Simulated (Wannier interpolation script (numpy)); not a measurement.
# TiPd: spin Hall effect against filling

TiPd, cubic, space group Pm3̄m (No. 221), with a = 3.180 Å. PBE with spin–orbit coupling in the unnamed code, Wannier interpolation from 4 × 4 × 4 to 80 × 80 × 80 k-points, with Fermi occupations at 300 K. σ^z_xy is the flow along x of spin along z, driven by a field along y. Values are in (ħ/e) S/cm and double in the other common unit, ħ/2e. In this cubic crystal one number holds for every such set of perpendicular axes, up to the sign.

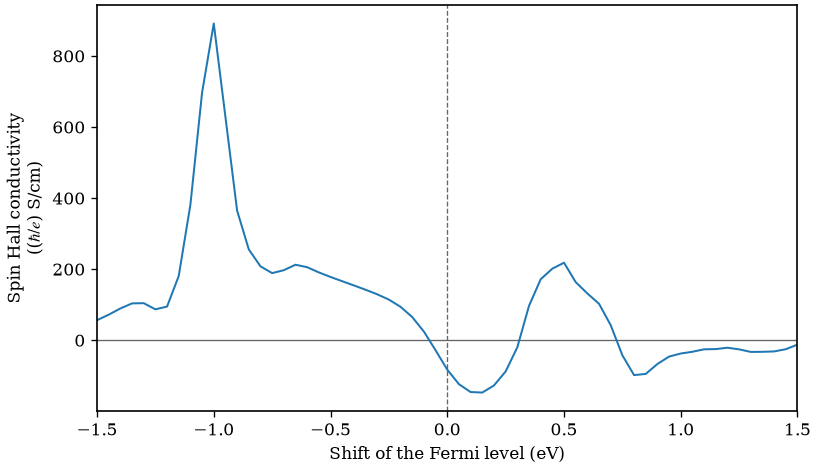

The spin Hall conductivity of the neutral crystal, at zero shift, is −83 (ħ/e) S/cm. A shift by up to 0.1 eV either way takes it anywhere between −146 and 24 (ħ/e) S/cm. The curve crosses zero at about −0.10, +0.30 and +0.75 eV. The curve lies farthest from zero at −1.00 eV, with 892 (ħ/e) S/cm. Other potentials or Wannier functions can move such values by a tenth or more. Small kinks in the curve can come from the finite mesh. The shift moves the filling alone; the bands stay those of the pure crystal. Only the intrinsic part is computed, which comes from the bands of the perfect crystal; scattering at impurities adds to it in experiment. Whether TiPd has this structure at room temperature isn't tested here.

Measured cost: 36 s on 4 threads of Intel Xeon Platinum 8488C (Sapphire Rapids), shared host (Wannier interpolation script, sums over meshes up to 80×80×80, PBE, spin-orbit, TiPd, 2 atoms, k-mesh 4×4×4, cutoff 420 eV). The earlier runs whose files it reads are not counted.
